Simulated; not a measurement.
# P_Br (−2) in a 64-atom cell of KBr (Fm-3m)

One charge state (−2) of a substitutional impurity in KBr (Fm-3m), run in a cell of 64 host atoms with 1 Br taken out and 1 P put in.

Program: an electronic-structure code. Level of theory: plane-wave PAW DFT, PBE; relaxation and single points of a defect supercell at fixed charge in a uniform background. Results are calculated unless marked as measured.

## Step 1: The starting structure

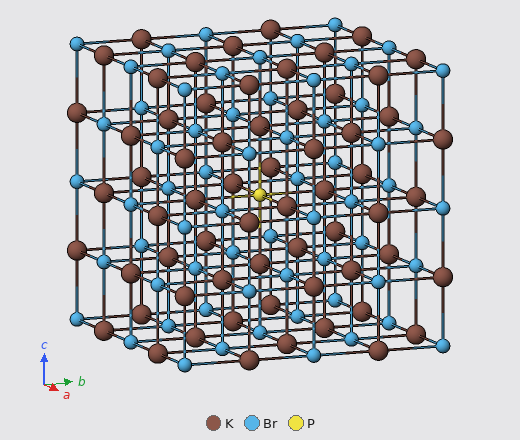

Start, viewed slightly off an axis; potassium brown, bromine blue, phosphorus yellow. Some periodic images of atoms are drawn too.

The cell holds 64 atoms: 32 K, 31 Br and 1 P. Its edges and angles: a = 13.402 Å, b = 13.402 Å, c = 13.402 Å, α = 90.0°, β = 90.0°, γ = 90.0°. It derives from KBr (space group Fm-3m). Nearest the centre at fractional (0.250, 0.500, 0.500): P31 at 0.00 Å, K28 at 3.35 Å, K27 at 3.35 Å, K12 at 3.35 Å, K19 at 3.35 Å, K25 at 3.35 Å, K57 at 3.35 Å, Br24 at 4.74 Å. The cell carries charge −2.

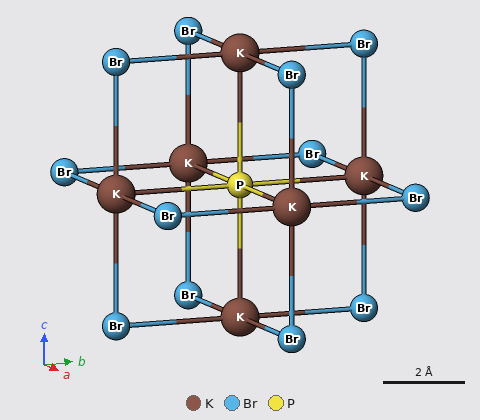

The atoms within 5 Å of the centre.

Structure file:

```xyz
64
Lattice="13.4017 0.0000 0.0000 0.0000 13.4017 0.0000 0.0000 0.0000 13.4017" Properties=species:S:1:pos:R:3 pbc="T T T"
K     0.0000    0.0000    0.0000
K     0.0000    3.3504    3.3504
K     3.3504    0.0000    3.3504
K     3.3504    3.3504    0.0000
Br    0.0000    0.0000    3.3504
Br    0.0000    3.3504    0.0000
Br    3.3504    0.0000    0.0000
Br    3.3504    3.3504    3.3504
K     0.0000    0.0000    6.7009
K     0.0000    3.3504   10.0513
K     3.3504    0.0000   10.0513
K     3.3504    3.3504    6.7009
Br    0.0000    0.0000   10.0513
Br    0.0000    3.3504    6.7009
Br    3.3504    0.0000    6.7009
Br    3.3504    3.3504   10.0513
K     0.0000    6.7009    0.0000
K     0.0000   10.0513    3.3504
K     3.3504    6.7009    3.3504
K     3.3504   10.0513    0.0000
Br    0.0000    6.7009    3.3504
Br    0.0000   10.0513    0.0000
Br    3.3504    6.7009    0.0000
Br    3.3504   10.0513    3.3504
K     0.0000    6.7009    6.7009
K     0.0000   10.0513   10.0513
K     3.3504    6.7009   10.0513
K     3.3504   10.0513    6.7009
Br    0.0000    6.7009   10.0513
Br    0.0000   10.0513    6.7009
P     3.3504    6.7009    6.7009
Br    3.3504   10.0513   10.0513
K     6.7009    0.0000    0.0000
K     6.7009    3.3504    3.3504
K    10.0513    0.0000    3.3504
K    10.0513    3.3504    0.0000
Br    6.7009    0.0000    3.3504
Br    6.7009    3.3504    0.0000
Br   10.0513    0.0000    0.0000
Br   10.0513    3.3504    3.3504
K     6.7009    0.0000    6.7009
K     6.7009    3.3504   10.0513
K    10.0513    0.0000   10.0513
K    10.0513    3.3504    6.7009
Br    6.7009    0.0000   10.0513
Br    6.7009    3.3504    6.7009
Br   10.0513    0.0000    6.7009
Br   10.0513    3.3504   10.0513
K     6.7009    6.7009    0.0000
K     6.7009   10.0513    3.3504
K    10.0513    6.7009    3.3504
K    10.0513   10.0513    0.0000
Br    6.7009    6.7009    3.3504
Br    6.7009   10.0513    0.0000
Br   10.0513    6.7009    0.0000
Br   10.0513   10.0513    3.3504
K     6.7009    6.7009    6.7009
K     6.7009   10.0513   10.0513
K    10.0513    6.7009   10.0513
K    10.0513   10.0513    6.7009
Br    6.7009    6.7009   10.0513
Br    6.7009   10.0513    6.7009
Br   10.0513    6.7009    6.7009
Br   10.0513   10.0513   10.0513
```

The host's dielectric constants go in as inputs: 2.50 for the electrons alone, 5.66 with the ions, from a response run on this crystal (DFPT, PBE) at that run's own cell.

The cell's shortest repeat is 13.4 Å.

The total moment is held at 2 μB.

## Step 2: Relaxing the atoms, PBE

Random displacements of about 0.03 Å break the site symmetry at the start, so that the relaxation can reach a distorted minimum if there is one. Forces are taken at the zone centre alone. The cell holds 2 electrons more than the neutral one, with a uniform background that keeps it neutral on the whole. The moment is locked at 2 μB to get this spin state; other moments, where tried, are runs of their own.

Input file qm2_M2.relax_smeared/input.yaml:

```yaml
crystal:
  lattice:
    - [6.70085131, 0.0, 0.0]
    - [0.0, 6.70085131, 0.0]
    - [0.0, 0.0, 6.70085131]
  atoms:
    - { symbol: K, position: [0.0, 0.0, 0.0] }
    - { symbol: K, position: [0.0, 0.5, 0.5] }
    - { symbol: K, position: [0.5, 0.0, 0.5] }
    - { symbol: K, position: [0.5, 0.5, 0.0] }
    - { symbol: Br, position: [0.0, 0.0, 0.5] }
    - { symbol: Br, position: [0.0, 0.5, 0.0] }
    - { symbol: Br, position: [0.5, 0.0, 0.0] }
    - { symbol: Br, position: [0.5, 0.5, 0.5] }
  supercell: [2, 2, 2]
  defects: [{ substitution: { at: 30, symbol: P } }]
total_charge: -2
basis:
  ecutwfc: 420
  xc_grid: 2
hamiltonian:
  xc: pbe
  pseudopotentials: { kind: paw, paw: { folder: soft_1 } }
kpoints:
  mp_grid: { grid: [1, 1, 1] }
magnetization:
  spin_polarized: true
  initial_magnetization: 2
  spin_locking: { lock_magnetization: hard }
scf:
  occupations: { method: fermi_dirac, width: 0.01 }
  max_iter: 100
output:
  forces: true
  charged_corrections: { epsilon: 2.5, static_epsilon: 5.66 }
relax:
  f_tol: 0.008
  max_steps: 80
  random_displacement: { amplitude: 0.03, seed: 6 }
checkpoint:
  write: "../qm2_M2.relax_smeared.run"
  compress: false
  write_wavefunctions: true
  write_every: 100000
```

Run with:

```bash
$ dft run input.yaml --threads 4 --pin off --max-ram 7536MiB --backend cpu --events-out ev --progress --plain --runs-dir out
```

Numbers of over 12 decimals in the logs are rounded to 6 here.

The log of the run:

```text
[... repeated set-up lines and file paths are left out, and long positions are rounded to six places ...]
Engine: dft, aarch64-unknown-linux-gnu
Pseudopotentials: kind: paw
Pseudopotential: K, paw, valence charge 9, recommended cutoff 420 eV (normal), soft_1/K.paw
Pseudopotential: Br, paw, valence charge 7, recommended cutoff 420 eV (normal), soft_1/Br.paw
Pseudopotential: P, paw, valence charge 5, recommended cutoff 420 eV (normal), soft_1/P.paw
Functional definition: PBE
  parameter kappa = 0.804
  parameter beta = 0.066725
  exchange = pbe_x(kappa = kappa, mu = beta*pi^2/3)
  correlation = pbe_c(beta = beta)
Crystal: 64 atoms, lattice volume = 2407.021 Å³
Basis set: ecut = 420 eV, 47089 PW (Γ), exchange–correlation on 180×180×180 points (8 copies of the dense FFT grid, shifted against one another)
Bands: 321, of which v1, the nominal top of the filled ones, is band 256 counted from 1 (255 counted from 0)
Symmetry: 1 space group operations
k-points: 1
Non-local potential: K, projectors of the file, l = 0: 3, l = 1: 2, l = 2: 2
Non-local potential: Br, projectors of the file, l = 0: 2, l = 1: 2, l = 2: 2
Non-local potential: P, projectors of the file, l = 0: 2, l = 1: 2, l = 2: 1
PAW form: soft (Blöchl's): semilocal exchange-correlation on the pseudo side does not see the compensation charge
PAW one-centre angular grid: K, 110 points (default); XC on 64 Gauss nodes
PAW one-centre angular grid: Br, 110 points (default); XC on 64 Gauss nodes
PAW one-centre angular grid: P, 110 points (default); XC on 64 Gauss nodes
Initial density: superposition of atomic densities (chi_scale 0.1, normalization cell, long waves kept (reshape's long-wave potential 0.28 eV rms))
Starting moments: Σ|m| = 2 μB on 64 of 64 sites
Initial wavefunctions: pseudopotential atomic-orbital guess
Functional: x = pbe(κ = 0.804, μ = 0.219515), c = pbe(β = 0.066725)
SCF iter   1: F=—  HF=-136369.558461 eV  |F-HF|=—  |Δ(HF+E_count)|=         —  Δρ=1.85e-2 (↑1.74e-2 ↓1.85e-2)  dr2=8.30e1  dr2_m=1.97e-2  M=2.000 μB ∫|m|=2.004 μB  β_m=0.30  ethr=3.10e-3  ⟨swp⟩=8.0  Hψ=2910  notcnv=0  defer=52
preconditioner: auto → Resta (q_TF=auto, 2.108 Å⁻¹)  ε∞=3.9  [insulator: Δε(μ)=2.929 eV  Ē_g=6.168 eV  σ=0.010 eV  W_gap=0.63  n_scr=388 (ndim 8)  ℏωp=10.5 eV  f_vac=0.000  D(μ)=66.29/eV (n_scr^D=460)  ε∞_Penn≈3.9]
spin=Collinear: Resta preconditioning applied to the charge; magnetization (m = ρ↑ − ρ↓) channel mixes plain (no charge-response kernel on spin).
SCF iter   2: F=—  HF=-136352.057714 eV  |F-HF|=—  |Δ(HF+E_count)|=    1.75e1  Δρ=1.03e-2 (↑1.03e-2 ↓1.03e-2)  dr2=2.36e1  dr2_m=7.72e-2  M=2.000 μB ∫|m|=2.001 μB  β_m=0.47  ethr=3.10e-3  ⟨swp⟩=4.0  Hψ=1232  notcnv=0  defer=116
SCF iter   3: F=—  HF=-136343.792225 eV  |F-HF|=—  |Δ(HF+E_count)|=    8.27e0  Δρ=3.53e-3 (↑3.16e-3 ↓3.53e-3)  dr2=3.31e0  dr2_m=1.96e-2  M=2.000 μB ∫|m|=2.016 μB  β_m=0.55  ethr=3.10e-3  ⟨swp⟩=3.0  Hψ=1156  notcnv=0  defer=114
SCF iter   4: F=—  HF=-136342.946309 eV  |F-HF|=—  |Δ(HF+E_count)|=   8.46e-1  Δρ=2.51e-3 (↑1.79e-3 ↓2.51e-3)  dr2=8.44e-1  dr2_m=1.89e-2  M=2.000 μB ∫|m|=2.053 μB  β_m=0.78  ethr=6.47e-4  ⟨swp⟩=3.0  Hψ=1047  notcnv=0  defer=114
SCF iter   5: F=—  HF=-136342.924600 eV  |F-HF|=—  |Δ(HF+E_count)|=   2.17e-2  Δρ=7.26e-4 (↑5.05e-4 ↓7.26e-4)  dr2=3.78e-2  dr2_m=1.00e-3  M=2.000 μB ∫|m|=2.116 μB  β_m=0.77  ethr=1.65e-4  ⟨swp⟩=3.0  Hψ=1090  notcnv=0  defer=114
SCF iter   6: F=—  HF=-136342.936964 eV  |F-HF|=—  |Δ(HF+E_count)|=   1.24e-2  Δρ=2.87e-4 (↑1.99e-4 ↓2.87e-4)  dr2=7.04e-3  dr2_m=2.01e-4  M=2.000 μB ∫|m|=2.103 μB  β_m=0.89  ethr=7.38e-6  ⟨swp⟩=3.0  Hψ=957  notcnv=0  defer=114
SCF iter   7: F=—  HF=-136342.944085 eV  |F-HF|=—  |Δ(HF+E_count)|=   7.12e-3  Δρ=4.79e-5 (↑4.73e-5 ↓4.79e-5)  dr2=2.85e-4  dr2_m=9.46e-6  M=2.000 μB ∫|m|=2.094 μB  β_m=0.94  ethr=1.37e-6  ⟨swp⟩=3.0  Hψ=868  notcnv=0  defer=114
SCF iter   8: F=—  HF=-136342.944761 eV  |F-HF|=—  |Δ(HF+E_count)|=   6.76e-4  Δρ=3.18e-5 (↑1.59e-5 ↓3.18e-5)  dr2=5.79e-5  dr2_m=5.33e-6  M=2.000 μB ∫|m|=2.093 μB  β_m=0.97  ethr=5.57e-8  ⟨swp⟩=3.0  Hψ=1083  notcnv=0  defer=114
SCF iter   9: F=—  HF=-136342.944814 eV  |F-HF|=—  |Δ(HF+E_count)|=   5.35e-5  Δρ=2.64e-5 (↑6.15e-6 ↓2.64e-5)  dr2=2.63e-5  dr2_m=4.84e-6  M=2.000 μB ∫|m|=2.093 μB  β_m=0.99  ethr=1.13e-8  ⟨swp⟩=3.0  Hψ=1007  notcnv=0  defer=114
SCF iter  10: F=—  HF=-136342.944839 eV  |F-HF|=—  |Δ(HF+E_count)|=   2.50e-5  Δρ=2.43e-5 (↑4.75e-6 ↓2.43e-5)  dr2=2.18e-5  dr2_m=4.11e-6  M=2.000 μB ∫|m|=2.093 μB  β_m=0.99  ethr=5.15e-9  ⟨swp⟩=3.0  Hψ=951  notcnv=0  defer=114
SCF iter  11: F=—  HF=-136342.944884 eV  |F-HF|=—  |Δ(HF+E_count)|=   4.52e-5  Δρ=2.14e-5 (↑4.64e-6 ↓2.14e-5)  dr2=1.73e-5  dr2_m=3.18e-6  M=2.000 μB ∫|m|=2.093 μB  β_m=1.00  ethr=4.26e-9  ⟨swp⟩=3.5  Hψ=1280  notcnv=0  defer=114
SCF iter  12: F=—  HF=-136342.944968 eV  |F-HF|=—  |Δ(HF+E_count)|=   8.40e-5  Δρ=1.57e-5 (↑3.91e-6 ↓1.57e-5)  dr2=1.06e-5  dr2_m=1.70e-6  M=2.000 μB ∫|m|=2.093 μB  β_m=0.98  ethr=3.38e-9  ⟨swp⟩=4.0  Hψ=1393  notcnv=0  defer=114
SCF iter  13: F=—  HF=-136342.945017 eV  |F-HF|=—  |Δ(HF+E_count)|=   4.87e-5  Δρ=1.33e-5 (↑3.02e-6 ↓1.33e-5)  dr2=7.99e-6  dr2_m=1.17e-6  M=2.000 μB ∫|m|=2.093 μB  β_m=1.00  ethr=2.07e-9  ⟨swp⟩=4.5  Hψ=1412  notcnv=0  defer=114
SCF iter  14: F=—  HF=-136342.945027 eV  |F-HF|=—  |Δ(HF+E_count)|=   1.04e-5  Δρ=6.86e-6 (↑3.00e-6 ↓6.86e-6)  dr2=2.28e-6  dr2_m=2.62e-7  M=2.000 μB ∫|m|=2.093 μB  β_m=1.00  ethr=1.56e-9  ⟨swp⟩=3.5  Hψ=1280  notcnv=0  defer=114
SCF iter  15: F=—  HF=-136342.945034 eV  |F-HF|=—  |Δ(HF+E_count)|=   6.52e-6  Δρ=8.17e-6 (↑1.22e-6 ↓8.17e-6)  dr2=2.54e-6  dr2_m=4.17e-7  M=2.000 μB ∫|m|=2.093 μB  β_m=1.00  ethr=3.13e-10  ⟨swp⟩=6.0  Hψ=2155  notcnv=0
SCF iter  16: F=—  HF=-136342.945035 eV  |F-HF|=—  |Δ(HF+E_count)|=   1.11e-6  Δρ=9.79e-6 (↑9.77e-7 ↓9.79e-6)  dr2=3.46e-6  dr2_m=5.36e-7  M=2.000 μB ∫|m|=2.093 μB  β_m=1.00  ethr=4.46e-10  ⟨swp⟩=3.5  Hψ=1279  notcnv=0  defer=114
SCF iter  17: F=—  HF=-136342.945037 eV  |F-HF|=—  |Δ(HF+E_count)|=   1.47e-6  Δρ=6.65e-6 (↑1.92e-6 ↓6.65e-6)  dr2=1.94e-6  dr2_m=2.38e-7  M=2.000 μB ∫|m|=2.093 μB  β_m=1.00  ethr=4.46e-10  ⟨swp⟩=3.0  Hψ=1176  notcnv=0  defer=114
SCF iter  18: F=—  HF=-136342.945039 eV  |F-HF|=—  |Δ(HF+E_count)|=   2.42e-6  Δρ=6.49e-6 (↑1.87e-6 ↓6.49e-6)  dr2=1.88e-6  dr2_m=2.13e-7  M=2.000 μB ∫|m|=2.093 μB  β_m=0.94  ethr=3.13e-10  ⟨swp⟩=5.0  Hψ=1927  notcnv=0
SCF iter  19: F=—  HF=-136342.945040 eV  |F-HF|=—  |Δ(HF+E_count)|=   1.41e-6  Δρ=4.69e-6 (↑1.18e-6 ↓4.69e-6)  dr2=9.73e-7  dr2_m=1.13e-7  M=2.000 μB ∫|m|=2.093 μB  β_m=0.87  ethr=3.13e-10  ⟨swp⟩=2.0  Hψ=2276  notcnv=0
[...]
[... the SCF cycles and remarks between the steps are left out from here to the last step ...]
relax step   2: F+E_penalty+E_count = -136343.24735978 eV  Δ(F+E_penalty+E_count) = -3.023e-1 eV  max|allowed force component| = 1.018e-1 eV/Å  Δτ_max = 0.1352 Å  (9 SCF iters, dr2 threshold 8.91e-6 eV, accepted)
relax step   3: F+E_penalty+E_count = -136343.27446089 eV  Δ(F+E_penalty+E_count) = -2.710e-2 eV  max|allowed force component| = 1.649e-2 eV/Å  Δτ_max = 0.0462 Å  (9 SCF iters, dr2 threshold 6.47e-7 eV, accepted)
SCF iter   1: F=—  HF=-136343.275792 eV  |F-HF|=—  |Δ(HF+E_count)|=         —  Δρ=8.92e-5 (↑8.14e-5 ↓8.92e-5)  dr2=1.02e-3  dr2_m=1.88e-6  M=2.000 μB ∫|m|=2.090 μB  β_m=0.30  ethr=3.45e-6  ⟨swp⟩=5.5  Hψ=1484  notcnv=0  defer=114
SCF iter   2: F=—  HF=-136343.275585 eV  |F-HF|=—  |Δ(HF+E_count)|=   2.07e-4  Δρ=5.76e-5 (↑5.19e-5 ↓5.76e-5)  dr2=4.47e-4  dr2_m=1.28e-6  M=2.000 μB ∫|m|=2.090 μB  β_m=0.58  ethr=1.99e-7  ⟨swp⟩=1.0  Hψ=740  notcnv=0  defer=114
SCF iter   3: F=—  HF=-136343.275451 eV  |F-HF|=—  |Δ(HF+E_count)|=   1.34e-4  Δρ=1.62e-5 (↑1.47e-5 ↓1.62e-5)  dr2=1.38e-5  dr2_m=6.10e-7  M=2.000 μB ∫|m|=2.090 μB  β_m=0.79  ethr=8.74e-8  ⟨swp⟩=2.0  Hψ=914  notcnv=0  defer=114
SCF iter   4: F=—  HF=-136343.275744 eV  |F-HF|=—  |Δ(HF+E_count)|=   2.93e-4  Δρ=9.65e-6 (↑5.82e-6 ↓9.65e-6)  dr2=7.23e-6  dr2_m=4.28e-7  M=2.000 μB ∫|m|=2.090 μB  β_m=0.84  ethr=2.70e-9  ⟨swp⟩=3.0  Hψ=1139  notcnv=0  defer=114
SCF iter   5: F=—  HF=-136343.275744 eV  |F-HF|=—  |Δ(HF+E_count)|=   3.04e-7  Δρ=6.68e-6 (↑1.62e-6 ↓6.68e-6)  dr2=1.55e-6  dr2_m=3.22e-7  M=2.000 μB ∫|m|=2.090 μB  β_m=0.92  ethr=1.41e-9  ⟨swp⟩=2.5  Hψ=1010  notcnv=0  defer=114
SCF iter   6: F=—  HF=-136343.275747 eV  |F-HF|=—  |Δ(HF+E_count)|=   2.45e-6  Δρ=4.58e-6 (↑1.95e-6 ↓4.58e-6)  dr2=1.08e-6  dr2_m=1.38e-7  M=2.000 μB ∫|m|=2.090 μB  β_m=0.96  ethr=3.03e-10  ⟨swp⟩=3.5  Hψ=1183  notcnv=0  defer=114
SCF iter   7: F=—  HF=-136343.275748 eV  |F-HF|=—  |Δ(HF+E_count)|=   1.40e-6  Δρ=1.84e-6 (↑9.83e-7 ↓1.84e-6)  dr2=1.82e-7  dr2_m=1.81e-8  M=2.000 μB ∫|m|=2.090 μB  β_m=0.93  ethr=2.12e-10  ⟨swp⟩=3.5  Hψ=1293  notcnv=0  defer=114
iter 8 did not close the SCF: its close was put off for a magnetic moment that had not settled (scf_convergence_deferred on its scf_iter line)
SCF iter   8: F=-136343.275748 eV  HF=-136343.275748 eV  |F-HF|=8.32e-9  |Δ(HF+E_count)|=   2.02e-7  Δρ=3.95e-7 (↑2.57e-7 ↓3.95e-7)  dr2=1.09e-8  dr2_m=6.39e-10  M=2.000 μB ∫|m|=2.090 μB  β_m=0.96  ethr=1.25e-11  ⟨swp⟩=5.5  Hψ=2049  notcnv=0
SCF iter   9: F=-136343.275748 eV  HF=-136343.275748 eV  |F-HF|=9.31e-10  |Δ(HF+E_count)|=   1.68e-8  Δρ=8.07e-8 (↑6.50e-8 ↓8.07e-8)  dr2=6.48e-10  dr2_m=2.35e-11  M=2.000 μB ∫|m|=2.090 μB  ethr=2.12e-12  ⟨swp⟩=1.5  Hψ=1944  notcnv=0
SCF 4 converged in 9 iterations: F = -136343.275748 eV  dr2 = 6.48e-10
relax step   4: F+E_penalty+E_count = -136343.27574815 eV  Δ(F+E_penalty+E_count) = -1.287e-3 eV  max|allowed force component| = 7.637e-3 eV/Å  Δτ_max = 0.0070 Å  (9 SCF iters, accepted)
NSCF: frozen V_eff on 1 k-points
the band table was solved once a step of the walk had ended and its energy, with any forces and stress, was formed, with the checks that follow a solve (2821 applications of the Hamiltonian). They found nothing against the state; [...]
SCF converged after 9 iterations
Stability checked in part: among states of this total moment the steps that led to this state did not find it unstable. No probe was made; neither looks for a lower state of another moment (fixed_total_moment; see scf.lower_state_search)
Magnetization: 2.0000 μB (257.0000 up, 255.0000 down)
Absolute magnetization: 2.0931 μB (∫|ρ↑−ρ↓|, with the PAW one-centre terms)
Spin contamination: 0.0058 ħ² per cell (⟨S²⟩ above its minimum at these occupations)
Per-site moments (μB) at R_I (Å): [(0.00577208, 1.377223), (0.0052144, 1.373876), (0.00464988, 1.356789), [... 61 left out ...]
Free energy (F): -136343.275748 eV
Harris-Foulkes:  -136343.275748 eV  (|F-HF|=9.31e-10)
Internal energy: -136343.275748 eV  (E = F + TS)
E sigma→0 (E₀):  -136343.275748 eV
Fermi energy:    4.638084 (↑ 5.700396, ↓ 4.076650) eV
--- Per-component energies (eV) ---
  E_band       = -4426.291167
  E_kinetic    = 12333.635758
  E_local      = -26708.864177  (includes V_loc(G=0)·N_el)
  E_nonlocal   = 2032.741816
  E_hartree    = 8896.591218
  E_xc         = -10546.197848
  E_vxc        = -8772.577064  (∫ρ·V_xc dr)
  E_paw        = -97306.191983  (= ΣΔE_a)
  E_vpaw       = -1104.409745  (= ΣTr[D̂ρ^β])
  E_aug_tail   = -0.000188  (compensation charges beyond the density's cutoff)
  E_ewald      = -25044.990344
  E_smearing   = -0.000000  (= −TS)
  E_closure    = -0.000000  (closes the sum)
  E_deformation_potential = -17.911840  (in the stress; not in F)
  Σ components = -136343.275748   (vs F -136343.275748, Δ=0.00e0)
--- Forces (eV/Å), atoms counted from 1 ---
  atom   1  K      0.00245304    -0.00191816     0.00034644
  atom   2  K     -0.00236560    -0.00439245    -0.00278288
  [... 9 atoms left out ...]
  atom  12  K     -0.00264261    -0.00115850    -0.00023302
  [... 1 atom left out ...]
  atom  14  Br     0.00336071     0.00382292     0.00062393
  [... 4 atoms left out ...]
  atom  19  K      0.00024628    -0.00441462    -0.00763677
  [... 4 atoms left out ...]
  atom  24  Br    -0.00204160     0.00049321     0.00388700
  atom  25  K     -0.00123973    -0.00292134    -0.00023006
  [... 1 atom left out ...]
  atom  27  K     -0.00098085     0.00007881     0.00280451
  atom  28  K      0.00309673     0.00059201    -0.00270088
  [... 1 atom left out ...]
  atom  30  Br    -0.00196090    -0.00023434     0.00023762
  atom  31  P     -0.00006313     0.00228553     0.00207713
  [... 25 atoms left out ...]
  atom  57  K      0.00480409    -0.00242603    -0.00054867
  [... 7 atoms left out ...]
  max |Σ_I F_I| component: 1.10e-5 eV/Å
--- Charged-cell corrections in eV (Makov–Payne, q = -2.000 e, ε = 5.660) ---
  F (periodic)     = -136343.275748  (uncorrected; the corrections below are reported, never added to it)
  E_corr1          = +1.077235  (monopole, q²α_M/2εL)
  F Makov-Payne    = -136342.198514  (F + E_corr1; no measured alignment; for a localised charge, not one spread in a band: unchecked)
  no potential alignment in this run, which stands beside a crystal: run the host's input off dft write-host-input, and read the two finished runs by dft place-levels (neither reads a slab, a wire or a sheet, whose cell leaves a vacuum)
--- Band table (eV) ---
  k-point 0 ↑: bands = ["-27.2450", "-27.2439", "-27.2436", "-27.2429", [... 313 left out ...] "8.3002", "8.7208", "8.7638", "8.7729"]
  k-point 0 ↓: bands = ["-27.2419", "-27.2408", "-27.2404", "-27.2398", [... 313 left out ...] "8.3409", "8.7407", "8.7843", "8.7847"]
--- Relaxed structure (4 steps of the walk, 4 accepted, 0 SCFs on fresh bases) ---
  F+E_penalty+E_count = -136343.27574815 eV   max|allowed force component| = 7.637e-3 eV/Å
  atoms:
    - { symbol: K, position: [0.000830, -0.000128, -0.000674] }
    - { symbol: K, position: [0.000852, 0.251691, 0.251217] }
    [... 9 atoms left out ...]
    - { symbol: K, position: [0.246443, 0.261404, 0.503724] }
    [... 1 atom left out ...]
    - { symbol: Br, position: [-0.006503, 0.243103, 0.499579] }
    [... 4 atoms left out ...]
    - { symbol: K, position: [0.246067, 0.504361, 0.261488] }
    [... 4 atoms left out ...]
    - { symbol: Br, position: [0.250301, 0.756705, 0.242751] }
    - { symbol: K, position: [0.011815, 0.496091, 0.495442] }
    [... 1 atom left out ...]
    - { symbol: K, position: [0.254587, 0.495871, 0.737999] }
    - { symbol: K, position: [0.254114, 0.738518, 0.495774] }
    [... 1 atom left out ...]
    - { symbol: Br, position: [-0.000939, 0.751354, 0.498916] }
    - { symbol: P, position: [0.250227, 0.499890, 0.499643] }
    [... 25 atoms left out ...]
    - { symbol: K, position: [0.488579, 0.504160, 0.503909] }
    [... 7 atoms left out ...]
```

Elapsed: 3 min, on 4 threads of Arm Neoverse V2, shared host; peak memory 4.1 GiB; 12 min of CPU time.

(Continued in part 2 of 2.)

[Logs are printed without paths, hosts, clocks, repeated set-up lines and the standing remarks that a program may print on its own settings, such as how far it seeks lower states.]

[Hosts, paths, dates, database ids (printed as entryN), source tags and the programs' standing remarks are cut or masked in the printed files.]

[A defect's name tells the site on which it was built; relaxed atoms can leave that site.]

[For some hosts the program warned that the k-mesh of the response run may be too coarse for force constants and the static dielectric constant; such warnings are not shown here.]
